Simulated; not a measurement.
# Atoms in LaBr₃

LaBr₃ in the hexagonal space group P6₃/m; a = 8.147 Å and c = 4.500 Å. Cell and atoms were relaxed with PBE.

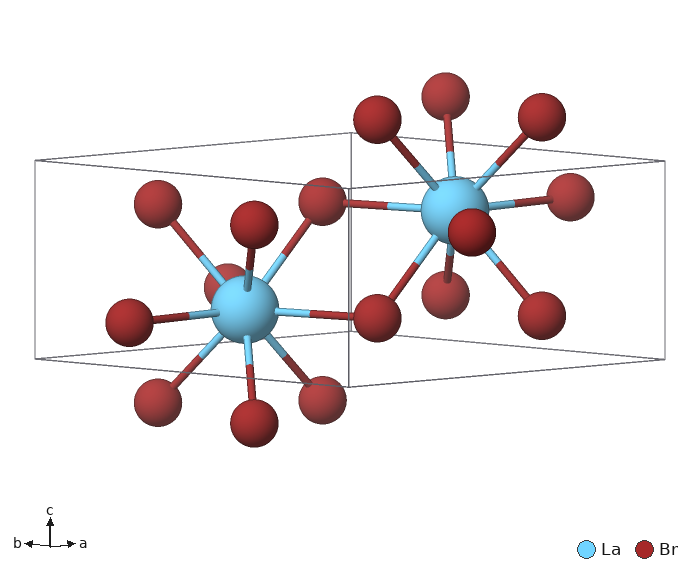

The frame is the conventional cell. Atoms beyond the cell are drawn where they complete the neighbours of those inside.

Around each La lie nine Br, at the corners of a tricapped trigonal prism, six at 3.10 Å and three at 3.23 Å. Each Br is bound to three La. The bonds link all atoms into one three-dimensional net.

With 2 formula units in a cell of 258.7 Å³ the density is 4.86 g/cm³. The structure is taken as given: this run doesn't tell whether it is the form that the compound takes at room conditions.

Measured cost: 51 s on 1 thread of Arm Neoverse V2, shared host (cell relaxation, PBE, LaBr3, 8 atoms, k-mesh 4×4×6, cutoff 420 eV).
